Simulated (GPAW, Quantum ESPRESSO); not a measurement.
# X-ray absorption near the O K edge of IrO₂ beside the emission into the same level

IrO₂ (space group P4₂/mnm, No. 136), a = 4.505 Å and c = 3.159 Å. The absorbing O atom has three Ir at 1.96 to 2.00 Å as nearest neighbours. The O K edge was computed with PBE in GPAW, from dipole transitions into the empty bands. The core level stays filled, so the final states are those of the ground state. Each line is drawn as a Gaussian of 0.9 eV full width that widens to 3.5 eV at 25 eV.

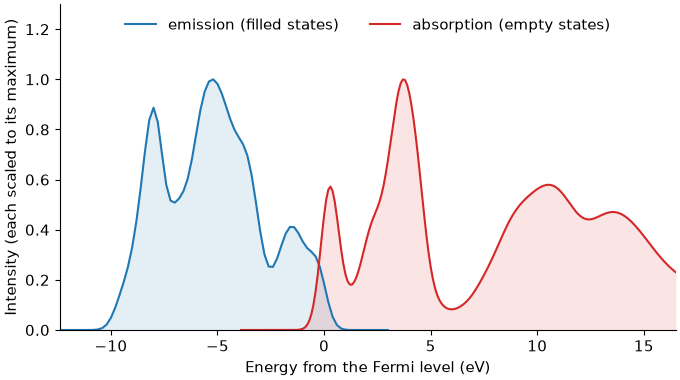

The emission is strongest 5.2 eV below the Fermi level, the absorption 3.7 eV above it. There is no gap on the mesh used, so the filled and empty parts meet. Both parts show the p character at the O atom: emission that of the filled bands, absorption that of the empty ones. Such bands belong to the neighbours as well. The missing core hole would change the absorption, in the first few eV most of all.

Measured cost of the runs behind these results (PBE, IrO2, 6 atoms), all on 4 MPI ranks of Arm Neoverse V1, shared host:

| program | run | k-mesh | cutoff | spectrum's k-mesh | empty bands | wall time |
| --- | --- | --- | --- | --- | --- | --- |
| Quantum ESPRESSO's pw.x | SCF | 6×6×8 | 50 Ry | – | – | 40 s |
| GPAW | core-level spectrum | 8×8×11 | 500 eV | 6×6×9 | 51 | – |

[This study's Quantum ESPRESSO runs used version 7.5.]
